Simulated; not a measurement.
Run report: Cd4O4 (charge −1), single-point calculation

Cd4O4, charge −1, multiplicity 2, computed with UKS PBE-D4/def2-SVP.

The geometry comes from this level: PBE-D4/def2-SVPD.

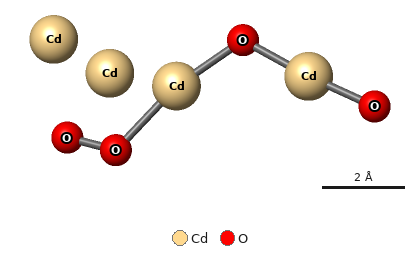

*The structure as given in the input (ball-and-stick view, seen at a tilt). Sticks mark near contacts.*

### The input
```yaml
crystal:
  periodic: [false, false, false]
  atoms:
    - {symbol: Cd, position_ang: [-0.797739, 2.986097, -1.323533]}
    - {symbol: Cd, position_ang: [-0.697243, -1.976398, 2.611175]}
    - {symbol: Cd, position_ang: [0.034725, 0.127187, -0.045793]}
    - {symbol: Cd, position_ang: [2.560127, 1.607483, -1.429654]}
    - {symbol: O, position_ang: [-0.081133, 0.018969, -2.204624]}
    - {symbol: O, position_ang: [-0.032969, -0.193472, 1.938662]}
    - {symbol: O, position_ang: [0.331381, 1.083137, -2.927550]}
    - {symbol: O, position_ang: [-1.317149, -3.652984, 3.381318]}
basis:
  gaussian: {orbitals: def2-SVP, initial_orbitals: start.molden}
total_charge: -1
magnetization: {spin_polarized: true, initial_magnetization: 1}
hamiltonian: {xc: pbe, dispersion: d4}
output: {orbitals: {seedname: orbitals}}
```

Hardware: 4 threads of Arm Neoverse N1, 23 GiB of memory available, shared host.

Command:
```bash
dft run in.yaml --threads 4 --pin off --events-out ev --progress --plain --max-ram 4787MiB
```

### Output
```
Functional definition: PBE
  name "PBE"
  cite "Perdew, Burke & Ernzerhof, Phys. Rev. Lett. 77, 3865 (1996) doi:10.1103/PhysRevLett.77.3865"
  parent pbe
  parameter kappa = 0.804
  parameter beta = 0.06672455060314922
  exchange = pbe_x(kappa = kappa, mu = beta*pi^2/3)
  correlation = pbe_c(beta = beta)
1804 factors; their error is unknown
mean field evaluation 1: about -26350.0282 eV, gradient 1.7e2 eV
mean field evaluation 2: about -26378.9044 eV, gradient 3.4e1 eV
mean field evaluation 4: about -26416.3973 eV, gradient 1.8e1 eV
mean field evaluation 8: about -26427.0336 eV, gradient 1.7e1 eV
mean field evaluation 16: about -26428.8537 eV, gradient 1.4e-1 eV
mean field evaluation 32: about -26428.8806 eV, gradient 5.5e-4 eV
mean field evaluation 64: about -26421.7464 eV, gradient 3.0e1 eV
mean field evaluation 96: about -26427.1213 eV, gradient 7.9e0 eV
mean field evaluation 128: about -26428.5046 eV, gradient 5.6e0 eV
mean field -26428.88055285 eV, -971.2434461786 hartree, gradient 7.2e-6 eV, S^2 0.762419; 9 other end points of the search recorded, 0 dependent functions left out
reference -26428.88060811 eV, -971.2434482094 hartree; 57, 56 occupied and 123, 124 virtual orbitals, 1804 factors
Total energy: -26429.30029893 eV, -971.2588715624 hartree
```

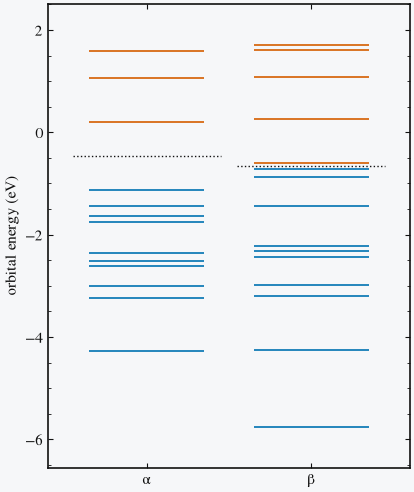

*Orbital energies near the frontier for α and β spins; the dotted line parts filled from empty levels, and levels within 0.02 eV of each other stand side by side.*

α: highest filled −1.13 eV, lowest empty 0.21 eV, 1.34 eV apart; β: highest filled −0.72 eV, lowest empty −0.60 eV, 0.12 eV apart.

### Key numbers

| quantity | value |
| --- | --- |
| outcome | converged |
| total energy | −26429.3003 eV |
| mean-field energy | −26428.8806 eV |
| dispersion energy | −0.4197 eV |
| ⟨S²⟩ | 0.762 |
| SCF solution under orbital rotations | stable |
| HOMO (either spin) | −0.72 eV |
| LUMO (either spin) | −0.60 eV |
| wall time | 75 s (CPU time 4.8 min) |
| peak memory | 0.66 GiB |
